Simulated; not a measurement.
**AlCl (aluminium monochloride) at RPA@PBE/aug-cc-pVTZ**

Aim: the vertical singlet–triplet gap of AlCl (aluminium monochloride) at RPA@PBE/aug-cc-pVTZ, from 2 runs. 

The calculation is run with an electronic-structure code.

**What is known from experiment.**

For the free AlCl molecule, ultraviolet absorption in laser-ablated gas cooled by helium puts the A¹Π(v′=0) ← X¹Σ⁺(v=0) Q branch of Al³⁵Cl, a peak of overlapping lines, at 38237.4877 ± 0.0005 cm⁻¹ [1]. Laser-induced fluorescence in a cryogenic buffer-gas beam used the same Q transitions, at a nominal wavelength of 261.5 nm [2]. A Dunham fit to the absorption data, which cover only the 0–0 and 1–1 bands, gives a minimum-to-minimum energy Tₑ of 38253.22 ± 0.02 cm⁻¹ [1]. The Q-branch peak lies about 16 cm⁻¹ below this, chiefly because the zero-point energy is smaller in the A state.

For the A state, the fit gives harmonic frequencies ωₑ of 452.54 ± 0.05 cm⁻¹ (Al³⁵Cl) and 447.19 ± 0.05 cm⁻¹ (Al³⁷Cl) [1]; anharmonicity puts the fundamentals about 11 cm⁻¹ lower. The rotational constants Bₑ are 0.24535 ± 0.00002 and 0.23958 ± 0.00002 cm⁻¹, respectively [1]. The equilibrium bond length is reported as 2.1220 Å [1], but Bₑ implies a bond about 0.002 Å longer, so the third decimal is doubtful.

For the a³Π₁ state, two experimental Tₑ values quoted from earlier work are 24593.84 and 24855.46 cm⁻¹ [1]. Their difference is close to the zero-point energy of the triplet state, so the higher value may refer to its v=0 level, counted from the ground-state minimum, rather than to its own minimum. The same two experiments give a³Π₁–a³Π₀ splittings of 65.84 and 62.36 cm⁻¹, and a³Π₂–a³Π₁ splittings of 64.16 and 64.29 cm⁻¹ [1]; the spread is thus much larger for the lower interval.

Sources

[1] "Spectroscopy on the $A^1\Pi \leftarrow X^1\Sigma^+$ Transition of Buffer-Gas Cooled AlCl" (2021, arXiv:2105.01211)
[2] "Low Duty Cycle Pulsed UV Technique for Spectroscopy of Aluminum Monochloride" (2024, arXiv:2406.03483)

The runs below aren't set against these values.

**1. The structure to begin with**

AlCl has 2 atoms, charge 0, and is taken as a singlet. SMILES: `[Al][Cl]`. The bond length is the measured one.

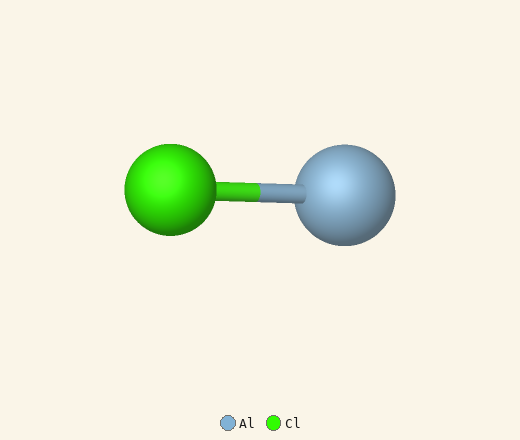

The structure, seen from a chosen angle (aluminium light blue, chlorine green).

**2. The energy at RPA@PBE/aug-cc-pVTZ**

Input file in.yaml:

```yaml
basis:
  gaussian: {orbitals: aug-cc-pVTZ}
crystal:
  periodic: [false, false, false]
  atoms:
    - {symbol: Al, position_ang: [0.000000, 0.000000, 0.000000]}
    - {symbol: Cl, position_ang: [0.000000, 0.000000, 2.130113]}
accuracy: high
hamiltonian: {xc: {name: PBE}}
correlation: {method: rpa, frozen_orbitals: {Al: 5, Cl: 5}}
```

On the command line:

```
$ dft run in.yaml --threads 1 --pin off --max-ram 3480MiB --events-out events.jsonl --progress --plain --runs-dir runs
```

Log:

```text
Warning: RAYON_NUM_THREADS=1 ignored (pool sized by the plan → 1); use --threads N
Functional definition: PBE
  name "PBE"
  parameter kappa = 0.804
  parameter beta = 0.06672455060314922
  exchange = pbe_x(kappa = kappa, mu = beta*pi^2/3)
  correlation = pbe_c(beta = beta)
1311 factors; integrals over basis functions are off by at most 4.0e-9 eV
mean field evaluation 1: about -19112.0161 eV, gradient 1.8e1 eV
mean field evaluation 2: about -19112.0147 eV, gradient 1.8e1 eV
mean field evaluation 4: about -19112.8475 eV, gradient 4.9e0 eV
mean field evaluation 8: about -19112.9259 eV, gradient 1.4e-2 eV
mean field evaluation 16: about -19112.9259 eV, gradient 9.2e-7 eV
mean field -19112.92592117 eV, -702.3870723965 hartree, gradient 5.8e-8 eV, S^2 0.000000; 0 other end points of the search recorded, 0 dependent functions left out
10 core orbitals not correlated: weight in the atoms' cores, before any rotation towards them, 1.000 or more for the frozen orbitals, at most 0.000 for the correlated occupied ones
reference -19088.63207650 eV, -701.4942900718 hartree; 5, 5 occupied and 85, 85 virtual orbitals, 1311 factors
Total energy: -19100.29550368 eV, -701.9229131150 hartree
```

It took 5.1 s on 1 thread of AMD EPYC 7R13 (Zen 3), shared host; peak memory 0.21 GiB.

**3. The triplet**

Input file run.yaml:

```yaml
crystal:
  periodic: [false, false, false]
  atoms:
    - symbol: Al
      position_ang: [0.000000, 0.000000, 0.000000]
    - symbol: Cl
      position_ang: [0.000000, 0.000000, 2.130113]
basis:
  gaussian:
    orbitals: aug-cc-pVTZ
magnetization:
  spin_polarized: true
  initial_magnetization: 2
hamiltonian:
  xc: {name: PBE}
correlation:
  method: rpa
  frozen_orbitals: {Al: 5, Cl: 5}
accuracy: high
```

On the command line:

```
$ dft run run.yaml --threads 1 --pin off --max-ram 3480MiB --events-out events.jsonl --progress --plain --runs-dir runs
```

Log, cut to the lines that bear on the results:

```text
Warning: RAYON_NUM_THREADS=1 ignored (pool sized by the plan → 1); use --threads N
Functional definition: PBE
  name "PBE"
[...]
1311 factors; integrals over basis functions are off by at most 4.0e-9 eV
[...]
mean field -19110.08239058 eV, -702.2825745748 hartree, gradient 2.3e-8 eV, S^2 2.001637; 8 other end points of the search recorded, 0 dependent functions left out
10 core orbitals not correlated: weight in the atoms' cores, before any rotation towards them, 1.000 or more for the frozen orbitals, at most 0.000 for the correlated occupied ones
reference -19086.39076430 eV, -701.4119233676 hartree; 6, 4 occupied and 84, 86 virtual orbitals, 1311 factors
Total energy: -19097.43831208 eV, -701.8179132602 hartree
```

It took 20 s on 1 thread of AMD EPYC 7R13 (Zen 3), shared host; peak memory 0.31 GiB.

**4. Outcome**

At RPA@PBE/aug-cc-pVTZ, 10 core orbitals frozen:

```
                                        quantity          value
                           singlet: total energy  -701.92291 Eh
       singlet: RPA correlation energy (valence)     -428.6 mEh
                           triplet: total energy  -701.81791 Eh
       triplet: RPA correlation energy (valence)     -406.0 mEh
                                   triplet: ⟨S²⟩          2.002
vertical energy of the triplet above the singlet       2.857 eV
```

**Reading.** At this shape the triplet lies 2.86 eV (66 kcal/mol) above the singlet.
